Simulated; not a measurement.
# Relaxation around Au on the Zn site in ZnO

Au on the Zn site in ZnO, a crystal with space group P6₃mc: charge state +1, in a supercell of 72 atoms whose total spin moment was set to 2 μB. The atoms were relaxed with r²SCAN.

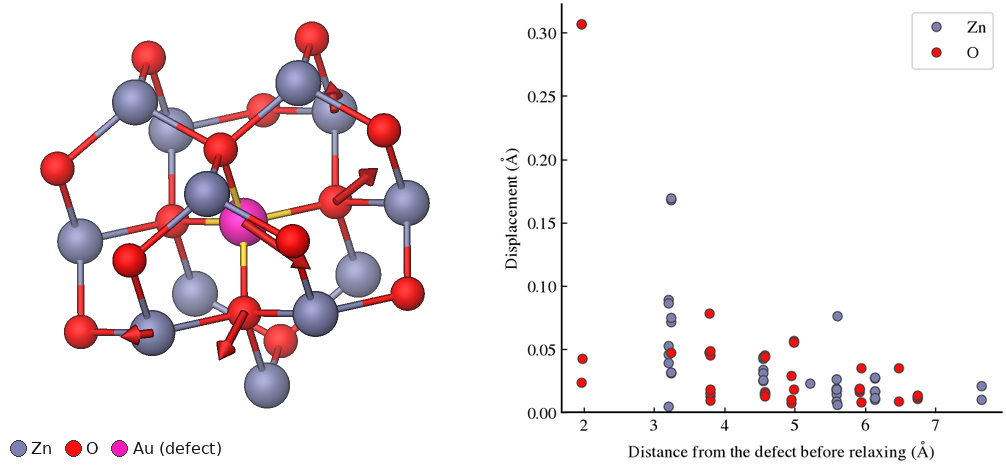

Left: the surroundings of the defect before relaxing, with arrows 4 times as long as the displacements. Right: how far each other atom moves.

The nearest neighbours of the Au atom are four O. Their distance from it grows from 1.97 to 2.15 Å on average. They don't all do so alike: afterwards they lie between 2.07 and 2.24 Å away. Au itself leaves the site's centre by 0.40 Å. The largest displacement of another atom is 0.31 Å; beyond 4.9 Å, half the shortest distance between a defect and its periodic image, no atom moves by more than 0.08 Å.

The run (relaxation of atoms, r2SCAN, spin-polarised, Zn35AuO36, 72 atoms, charge +1, k-mesh 1×1×1, cutoff 500 eV) took 11 min on 4 threads of Arm Neoverse V1, shared host.
